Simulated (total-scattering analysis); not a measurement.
# Amorphous Si quenched at different rates

Shown are three simulated samples of amorphous Si at 300 K that differ in quench rate. The method: classical molecular dynamics, modified Tersoff potential (Kumagai, Izumi, Hara and Sakai, Comput. Mater. Sci. 39, 457 (2007)). Each curve is an average over some 8 ps.

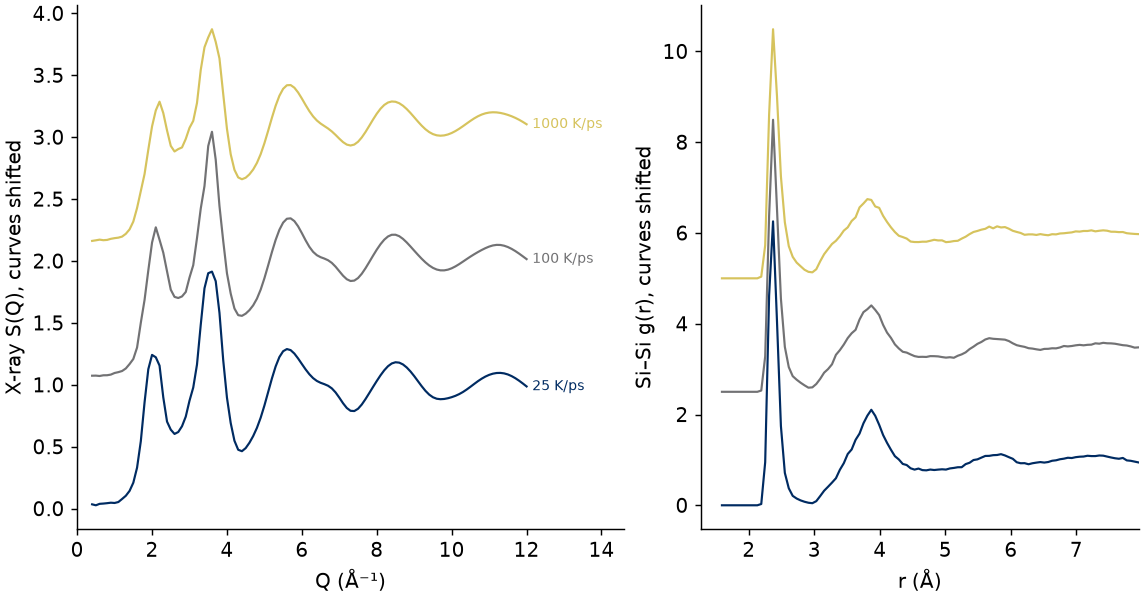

| quench rate (K/ps) | density (g/cm³) | highest peak of S(Q) (Å⁻¹) | S there | Si–Si distance (Å) | Si around Si up to 2.9 Å | potential energy (meV/atom, from the lowest) |
| --- | --- | --- | --- | --- | --- | --- |
| 25 | 2.36 | 3.58 | 1.92 | 2.36 | 4.2 | 0 |
| 100 | 2.43 | 3.58 | 2.02 | 2.37 | 4.4 | 28 |
| 1000 | 2.46 | 3.59 | 1.75 | 2.37 | 4.5 | 56 |

The slowest quench has the sharper S(Q): its highest peak reaches 1.92, that of the fastest 1.75. The slowest quench ends 56 meV per atom under the fastest, since its atoms had more time to find low places. Even 25 K/ps, the slowest rate here, is millions of times faster than melt spinning.

Measured cost of this study's runs, whether or not they are used above (LAMMPS, Si, 500 atoms), all on 1 thread of AMD EPYC 7B13 (Zen 3), shared host:

| run | wall time |
| --- | --- |
| dynamics of 25369 steps in all | 83 s |
| dynamics of 45136 steps in all | 2.3 min |
| dynamics of 82895 steps in all | 3.8 min |
